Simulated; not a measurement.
# CsSnBr3, mode at q = (-0.5, -0.5, -0.5) of 24.0i cm⁻¹, pattern of space group no. 167: energy from the parent against largest atomic shift, fitted and tested on a withheld row

System: CsSnBr3, mode at q = (-0.5, -0.5, -0.5) of 24.0i cm⁻¹, pattern of space group no. 167, 2 Cs, 2 Sn and 6 Br in the cell. Cell as run: a = 8.153, b = 8.153, c = 8.153 Å, angles 90.0, 60.0, 60.0°, 10 atoms. From the study “CsSnBr3 (Pm-3m): following an unstable mode”.

Method: DFT PBEsol, scalar-relativistic, plane waves, PAW; PAW set soft_1. Settings shared by all rows: cutoff 420 eV, 6×6×6 k-mesh. Of the 4 patterns followed to their end from this parent, this one ends 1.04 meV/atom above the lowest, P4/mbm. Another end point lies within 1 meV/atom; how such a difference moves with mesh and cutoff was not tested. Each path keeps the symmetry of its pattern, so a lower phase may lie along a pattern not tried. Spin-orbit coupling is left out, which can matter for the heavy elements here. A phonon run warned that its eigensolver left some bands unconverged in a pass.

The table, with one value held back:

```
largest atomic shift (Å)  energy from the parent (meV/atom)
                       0                              0.000
                    0.04                             -0.072
                    0.08                             -0.283
                    0.14                             -0.823
                    0.22                                  ?
                    0.32                             -2.824
                    0.45                             -1.993
                     0.6                              6.772
```

**Question.** What energy from the parent should the row at largest atomic shift = 0.22 Å hold? Fit a suitable law to the other rows.

**Law.** Measured from the parent, where it is zero, the energy is expanded in even powers of the amplitude, as for a mode whose two signs are alike. In symbols, E = c2 u² + c4 u⁴ + c6 u⁶, with energy from the parent in meV/atom.

**Fit.** Least squares on 6 rows gives c2 = -45.3439, c4 = 171.605 and c6 = 18.3436.

```csv
largest atomic shift (Å),computed,fit,computed − fit
0.04,-0.072,-0.0721,0.0001
0.08,-0.283,-0.2832,0.0002
0.14,-0.823,-0.8227,-0.0003
0.32,-2.824,-2.8241,0.0001
0.45,-1.993,-1.9929,-0.0001
0.6,6.772,6.7720,0.0000
```

The quadratic term is negative, so the parent is unstable along this mode; the fit's minimum lies at u = 0.36 Å, 2.95 meV/atom down.

**Prediction.** At largest atomic shift = 0.22 Å the law predicts -1.7906 meV/atom. The computed value is -1.791 meV/atom, within one unit of its last digit of the prediction. The row lies between fitted rows, so this is an interpolation. The miss is of the size of the rounding of the printed values.

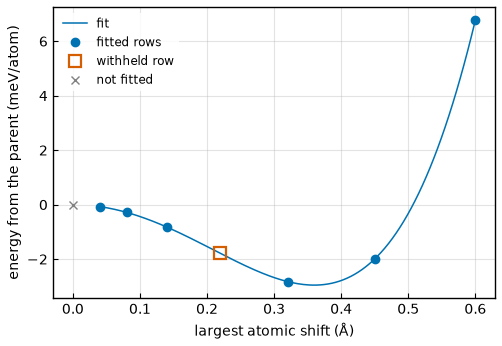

The rows, the fitted law and the withheld row.

Wall times in the study that this comes from, which may hold more runs than are used here (PBEsol, CsSnBr3, cutoff 420 eV), all on 4 threads of Arm Neoverse V1, shared host:

| run | atoms | k-mesh | q-mesh | runs | wall time |
| --- | --- | --- | --- | --- | --- |
| SCF | 5 | 4×4×4 | – | 1 | 1.2 s |
| cell relaxation | 5 | 6×6×6 | – | 2 | 7.2 to 7.6 s each |
| DFPT phonons | 5 | 6×6×6 | – | 1 | 42 s |
| DFPT phonons | 5 | 6×6×6 | 2×2×2 | 3 | 3.9 to 4.7 min each |
| SCF | 5 | 6×6×6 | – | 2 | 2.1 to 2.8 s each |
| SCF | 10 | 6×6×6 | – | 24 | 7.4 to 17 s each |
| cell relaxation | 10 | 6×6×6 | – | 4 | 26 s to 1.7 min each |
| DFPT phonons | 10 | 6×6×6 | – | 2 | 18 to 32 min each |

[Logs are printed without paths, hosts, clocks, repeated set-up lines and the standing remarks that a program may print on its own settings, such as how far it seeks lower states.]

[Hosts, paths, dates, database ids (printed as entryN), source tags and the programs' standing remarks are cut or masked in the printed files.]
